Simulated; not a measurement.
Run report: Mo2O2 (charge +1), molecular dynamics

Mo2O2, charge +1, multiplicity 2, computed with UKS revPBE-d4/def2-SVP.

The geometry comes from this level: PBE0-D4/def2-TZVP. Figures and captions count atoms from 1; the log counts them from 0 in places.

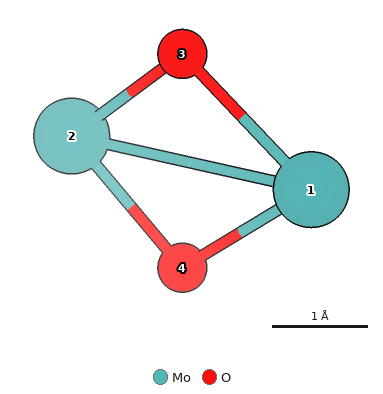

**Figure 1.** The starting structure (ball-and-stick view, seen at a tilt; atoms are numbered from 1 in the order of the input). Sticks mark near contacts. Bond lengths as drawn: Mo–Mo 2.84 Å and Mo–O 1.81 to 1.97 Å.

### The input
```yaml
crystal:
  periodic: [false, false, false]
  atoms:
    - {symbol: Mo, position_ang: [-0.033906, -1.468933, -0.104598]}
    - {symbol: Mo, position_ang: [0.031447, 1.361111, 0.096901]}
    - {symbol: O, position_ang: [-0.608029, 0.145279, -1.081801]}
    - {symbol: O, position_ang: [0.610488, -0.037457, 1.089498]}
basis:
  gaussian: {orbitals: def2-SVP}
total_charge: 1
magnetization: {spin_polarized: true, initial_magnetization: 1}
hamiltonian: {xc: {name: revPBE}, dispersion: d4}
md: {timestep: 0.5 fs, n_steps: 15, ensemble: nve, temperature: 500, initial_velocities: maxwell_boltzmann, seed: 195}
scf: {omitted_lower_state_checks: [starts]}
```

Launched with:
```bash
dft run in.yaml --threads 4 --pin off --events-out ev --progress --plain --max-ram 3916MiB
```

### The program's output
```
Functional definition: revPBE
  name "revPBE"
  cite "Zhang & Yang, Phys. Rev. Lett. 80, 890 (1998) doi:10.1103/PhysRevLett.80.890"
  cite "Perdew, Burke & Ernzerhof, Phys. Rev. Lett. 77, 3865 (1996) doi:10.1103/PhysRevLett.77.3865"
  parameter kappa = 1.245
  parameter beta = 0.06672455060314922
  exchange = pbe_x(kappa = kappa, mu = beta*pi^2/3)
  correlation = pbe_c(beta = beta)
these checks for a lower state are left out or cut short: starts
892 factors; their error is unknown
mean field evaluation 1: about -7755.3144 eV, gradient 9.8e1 eV
mean field evaluation 2: about -7092.6007 eV, gradient 2.9e2 eV
mean field evaluation 4: about -7636.3151 eV, gradient 1.4e2 eV
mean field evaluation 8: about -7793.7915 eV, gradient 8.4e0 eV
mean field evaluation 16: about -7795.7077 eV, gradient 1.2e-1 eV
mean field evaluation 32: about -7795.7075 eV, gradient 8.3e-5 eV
mean field -7795.70746990 eV, -286.4869653986 hartree, gradient 4.1e-7 eV, S^2 3.256621; 0 other end points of the search recorded, 0 dependent functions left out
the calculation of the forces begins
reference -7795.70753912 eV, -286.4869679423 hartree; 22, 21 occupied and 68, 69 virtual orbitals, 892 factors
md step     0: t =     0.00 fs  T =   500.0 K  F+E_penalty+E_count = -7796.07128088 eV  E_kin = 0.129260 eV  conserved = -7795.94202088 eV  (254 SCF iters)
these checks for a lower state are left out or cut short: starts, cluster_reference, orbital_swaps, neighbouring_geometries, increment
892 factors; their error is unknown
mean field -7795.72436967 eV, -286.4875864536 hartree, gradient 4.0e-6 eV, S^2 3.250447; 0 other end points of the search recorded, 0 dependent functions left out
[... from here on the field's lines of each further geometry are left out, up to the last ...]
md step     1: t =     0.50 fs  T =   565.7 K  F+E_penalty+E_count = -7796.08827345 eV  E_kin = 0.146251 eV  conserved = -7795.94202246 eV  (84 SCF iters)
md step     2: t =     1.00 fs  T =   638.5 K  F+E_penalty+E_count = -7796.10708811 eV  E_kin = 0.165064 eV  conserved = -7795.94202379 eV  (85 SCF iters, 3 dispersion substeps)
md step     3: t =     1.50 fs  T =   718.2 K  F+E_penalty+E_count = -7796.12769952 eV  E_kin = 0.185675 eV  conserved = -7795.94202435 eV  (126 SCF iters, 3 dispersion substeps)
md step     4: t =     2.00 fs  T =   804.8 K  F+E_penalty+E_count = -7796.15009187 eV  E_kin = 0.208069 eV  conserved = -7795.94202326 eV  (126 SCF iters, 3 dispersion substeps)
md step     5: t =     2.50 fs  T =   898.4 K  F+E_penalty+E_count = -7796.17427125 eV  E_kin = 0.232252 eV  conserved = -7795.94201890 eV  (133 SCF iters, 3 dispersion substeps)
md step     6: t =     3.00 fs  T =   999.1 K  F+E_penalty+E_count = -7796.20028843 eV  E_kin = 0.258280 eV  conserved = -7795.94200796 eV  (151 SCF iters, 3 dispersion substeps)
md step     7: t =     3.50 fs  T =  1107.5 K  F+E_penalty+E_count = -7796.22828594 eV  E_kin = 0.286303 eV  conserved = -7795.94198258 eV  (160 SCF iters, 3 dispersion substeps)
md step     8: t =     4.00 fs  T =  1224.9 K  F+E_penalty+E_count = -7796.25865407 eV  E_kin = 0.316653 eV  conserved = -7795.94200105 eV  (246 SCF iters, 3 dispersion substeps)
md step     9: t =     4.50 fs  T =  1349.8 K  F+E_penalty+E_count = -7796.29108992 eV  E_kin = 0.348946 eV  conserved = -7795.94214344 eV  (280 SCF iters, 3 dispersion substeps)
md step    10: t =     5.00 fs  T =  1478.5 K  F+E_penalty+E_count = -7796.32438523 eV  E_kin = 0.382218 eV  conserved = -7795.94216719 eV  (157 SCF iters, 3 dispersion substeps)
md step    11: t =     5.50 fs  T =  1609.0 K  F+E_penalty+E_count = -7796.35815599 eV  E_kin = 0.415961 eV  conserved = -7795.94219450 eV  (147 SCF iters, 3 dispersion substeps)
md step    12: t =     6.00 fs  T =  1739.8 K  F+E_penalty+E_count = -7796.39200217 eV  E_kin = 0.449776 eV  conserved = -7795.94222594 eV  (143 SCF iters, 3 dispersion substeps)
md step    13: t =     6.50 fs  T =  1869.1 K  F+E_penalty+E_count = -7796.42547050 eV  E_kin = 0.483209 eV  conserved = -7795.94226123 eV  (111 SCF iters, 3 dispersion substeps)
md step    14: t =     7.00 fs  T =  1995.0 K  F+E_penalty+E_count = -7796.45805706 eV  E_kin = 0.515758 eV  conserved = -7795.94229901 eV  (115 SCF iters, 3 dispersion substeps)
the calculation of the forces begins
reference -7796.12418999 eV, -286.5022795793 hartree; 22, 21 occupied and 68, 69 virtual orbitals, 892 factors
these checks for a lower state are left out or cut short: starts
892 factors; their error is unknown
mean field -7796.12411998 eV, -286.5022770066 hartree, gradient 6.9e-6 eV, S^2 3.156110; 0 other end points of the search recorded, 0 dependent functions left out
the calculation of the forces begins
reference -7796.12418999 eV, -286.5022795793 hartree; 22, 21 occupied and 68, 69 virtual orbitals, 892 factors
md step    15: t =     7.50 fs  T =  2115.4 K  F+E_penalty+E_count = -7796.48921903 eV  E_kin = 0.546879 eV  conserved = -7795.94233989 eV  (32 SCF iters, 3 dispersion substeps)
```

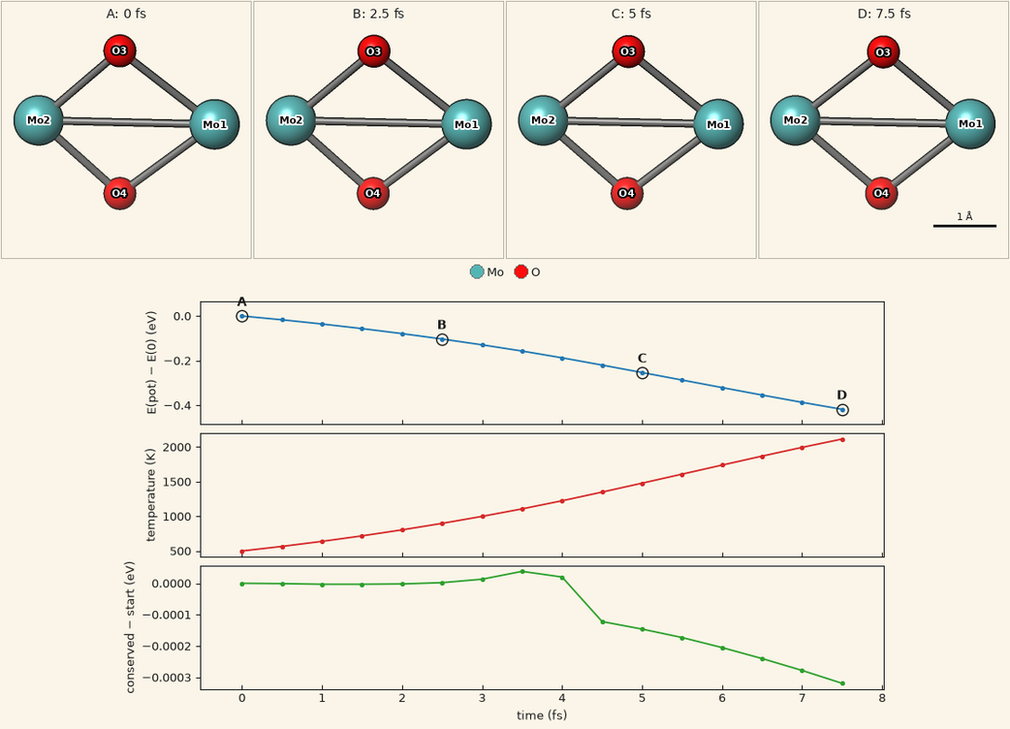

**Figure 2.** Frames of the molecular dynamics (ball-and-stick, seen at a tilt) above the curves, on which the letters mark them. The trajectory kept here has 16 frames over 7.5 fs. The temperature starts at 500 K, ranges from 500 to 2115 K and averages 1673 K over the second half. The potential energy ends 0.418 eV below its first value. The conserved quantity stays within 0.00036 eV. After an unweighted best fit of the last frame on the first, the root-mean-square displacement is 0.05 Å.

```
Total energy: -7796.48928904 eV, -286.5156967218 hartree
Atom 0 at    -0.036372    -1.445984    -0.104294 Å, force     0.121281     0.353017     0.242048 eV/Å
Atom 1 at     0.030526     1.367641     0.100229 Å, force    -0.079525     2.886876     0.030986 eV/Å
Atom 2 at    -0.593899     0.040491    -1.086082 Å, force     0.020672    -1.359856    -0.054714 eV/Å
Atom 3 at     0.616670    -0.109464     1.071992 Å, force    -0.062429    -1.880038    -0.218320 eV/Å
Dipole moment:    -0.012551    -0.136165    -0.009577 e Å
Checks for a lower state left out: starts
```

### Trajectory as extended XYZ (Å, eV, eV/Å), 16 frames, from step=0 to step=15
```
4
Properties=species:S:1:pos:R:3:forces:R:3 step=0 time_fs=0.0 energy=-7796.07128 temperature=500.0
Mo   -0.0339   -1.4689   -0.1046    0.0259   1.1229   0.0800
Mo    0.0314    1.3611    0.0969    0.0809   3.4963   0.2489
O    -0.6080    0.1453   -1.0818   -0.1607  -2.2935  -0.3557
O     0.6105   -0.0375    1.0895    0.0539  -2.3257   0.0268
4
Properties=species:S:1:pos:R:3:forces:R:3 step=1 time_fs=0.5 energy=-7796.08827 temperature=565.7
Mo   -0.0341   -1.4676   -0.1046    0.0288   1.0926   0.0825
Mo    0.0314    1.3609    0.0971    0.0681   3.5061   0.2316
O    -0.6071    0.1406   -1.0820   -0.1439  -2.2701  -0.3266
O     0.6110   -0.0398    1.0885    0.0470  -2.3286   0.0125
4
Properties=species:S:1:pos:R:3:forces:R:3 step=2 time_fs=1.0 energy=-7796.10709 temperature=638.5
Mo   -0.0343   -1.4662   -0.1046    0.0320   1.0633   0.0858
Mo    0.0313    1.3608    0.0973    0.0553   3.5128   0.2143
O    -0.6061    0.1355   -1.0822   -0.1235  -2.2458  -0.2914
O     0.6114   -0.0425    1.0875    0.0362  -2.3303  -0.0087
4
Properties=species:S:1:pos:R:3:forces:R:3 step=3 time_fs=1.5 energy=-7796.12770 temperature=718.2
Mo   -0.0344   -1.4648   -0.1046    0.0354   1.0350   0.0899
Mo    0.0313    1.3608    0.0975    0.0426   3.5181   0.1974
O    -0.6052    0.1301   -1.0825   -0.0991  -2.2216  -0.2492
O     0.6119   -0.0455    1.0866    0.0211  -2.3315  -0.0380
4
Properties=species:S:1:pos:R:3:forces:R:3 step=4 time_fs=2.0 energy=-7796.15009 temperature=804.8
Mo   -0.0346   -1.4633   -0.1046    0.0391   1.0077   0.0950
Mo    0.0312    1.3609    0.0977    0.0299   3.5248   0.1810
O    -0.6043    0.1244   -1.0828   -0.0697  -2.1988  -0.1986
O     0.6124   -0.0489    1.0856    0.0006  -2.3337  -0.0774
4
Properties=species:S:1:pos:R:3:forces:R:3 step=5 time_fs=2.5 energy=-7796.17427 temperature=898.4
Mo   -0.0348   -1.4619   -0.1046    0.0431   0.9812   0.1014
Mo    0.0311    1.3611    0.0979    0.0172   3.5370   0.1655
O    -0.6035    0.1184   -1.0831   -0.0335  -2.1794  -0.1366
O     0.6129   -0.0527    1.0846   -0.0269  -2.3388  -0.1303
4
Properties=species:S:1:pos:R:3:forces:R:3 step=6 time_fs=3.0 energy=-7796.20029 temperature=999.1
Mo   -0.0349   -1.4604   -0.1046    0.0475   0.9553   0.1098
Mo    0.0311    1.3613    0.0981    0.0042   3.5621   0.1512
O    -0.6026    0.1120   -1.0835    0.0130  -2.1669  -0.0580
O     0.6133   -0.0568    1.0836   -0.0646  -2.3505  -0.2030
4
Properties=species:S:1:pos:R:3:forces:R:3 step=7 time_fs=3.5 energy=-7796.22829 temperature=1107.5
Mo   -0.0351   -1.4589   -0.1046    0.0520   0.9292   0.1212
Mo    0.0310    1.3617    0.0984   -0.0099   3.6145   0.1392
O    -0.6017    0.1053   -1.0839    0.0767  -2.1682   0.0480
O     0.6138   -0.0612    1.0825   -0.1188  -2.3755  -0.3084
4
Properties=species:S:1:pos:R:3:forces:R:3 step=8 time_fs=4.0 energy=-7796.25865 temperature=1224.9
Mo   -0.0353   -1.4573   -0.1045    0.0549   0.9000   0.1418
Mo    0.0310    1.3621    0.0986   -0.0249   3.7160   0.1410
O    -0.6008    0.0982   -1.0842    0.1684  -2.1956   0.1900
O     0.6143   -0.0660    1.0815   -0.1983  -2.4204  -0.4728
4
Properties=species:S:1:pos:R:3:forces:R:3 step=9 time_fs=4.5 energy=-7796.29109 temperature=1349.8
Mo   -0.0354   -1.4558   -0.1045    0.0616   0.8582   0.1533
Mo    0.0309    1.3626    0.0988   -0.0381   3.6647   0.1221
O    -0.5999    0.0909   -1.0846    0.1793  -2.1296   0.2082
O     0.6147   -0.0712    1.0803   -0.2028  -2.3934  -0.4836
4
Properties=species:S:1:pos:R:3:forces:R:3 step=10 time_fs=5.0 energy=-7796.32438 temperature=1478.5
Mo   -0.0356   -1.4542   -0.1045    0.0694   0.8079   0.1658
Mo    0.0308    1.3633    0.0990   -0.0481   3.5625   0.1052
O    -0.5989    0.0832   -1.0849    0.1643  -2.0333   0.1823
O     0.6151   -0.0767    1.0791   -0.1857  -2.3372  -0.4533
4
Properties=species:S:1:pos:R:3:forces:R:3 step=11 time_fs=5.5 energy=-7796.35816 temperature=1609.0
Mo   -0.0357   -1.4526   -0.1045    0.0782   0.7480   0.1793
Mo    0.0308    1.3640    0.0993   -0.0568   3.4494   0.0891
O    -0.5980    0.0752   -1.0851    0.1445  -1.9262   0.1488
O     0.6154   -0.0826    1.0778   -0.1659  -2.2712  -0.4171
4
Properties=species:S:1:pos:R:3:forces:R:3 step=12 time_fs=6.0 energy=-7796.39200 temperature=1739.8
Mo   -0.0359   -1.4509   -0.1044    0.0878   0.6756   0.1937
Mo    0.0307    1.3648    0.0995   -0.0643   3.3251   0.0736
O    -0.5970    0.0669   -1.0854    0.1198  -1.8068   0.1078
O     0.6158   -0.0888    1.0764   -0.1434  -2.1939  -0.3750
4
Properties=species:S:1:pos:R:3:forces:R:3 step=13 time_fs=6.5 energy=-7796.42547 temperature=1869.1
Mo   -0.0361   -1.4493   -0.1044    0.0983   0.5876   0.2090
Mo    0.0307    1.3656    0.0997   -0.0706   3.1895   0.0587
O    -0.5960    0.0583   -1.0856    0.0907  -1.6734   0.0597
O     0.6161   -0.0954    1.0750   -0.1184  -2.1037  -0.3274
4
Properties=species:S:1:pos:R:3:forces:R:3 step=14 time_fs=7.0 energy=-7796.45806 temperature=1995.0
Mo   -0.0362   -1.4477   -0.1043    0.1095   0.4810   0.2251
Mo    0.0306    1.3666    0.1000   -0.0756   3.0432   0.0445
O    -0.5949    0.0495   -1.0859    0.0575  -1.5247   0.0053
O     0.6164   -0.1023    1.0735   -0.0913  -1.9994  -0.2749
4
Properties=species:S:1:pos:R:3:forces:R:3 step=15 time_fs=7.5 energy=-7796.48922 temperature=2115.4
Mo   -0.0364   -1.4460   -0.1043    0.1213   0.3530   0.2420
Mo    0.0305    1.3676    0.1002   -0.0795   2.8869   0.0310
O    -0.5939    0.0405   -1.0861    0.0207  -1.3599  -0.0547
O     0.6167   -0.1095    1.0720   -0.0624  -1.8800  -0.2183
```

### Summary

- outcome: finished
- mean temperature over the second half: 1673 K
- trajectory: 15 steps, 7.5 fs
- ensemble: nve
- temperature in the input: 500 K
- time step: 0.5 fs
- potential energy (last step): −7796.4893 eV
- mean-field energy (last step): −7796.1242 eV
- dispersion energy (last step): −0.3651 eV
- ⟨S²⟩ (last step): 3.156
- SCF solution under orbital rotations (last step): stable
- largest force (length of the vector) (last step): 2.888 eV/Å
- hardware: 4 threads of Arm Neoverse V2, 23 GiB of memory available, shared host
- wall time: 2 min (CPU time 7.8 min)
- peak memory: 0.22 GiB

⟨S²⟩ is 3.16 against 0.75 for a pure state: the solution is spin-contaminated. So short a trajectory is not equilibrated.
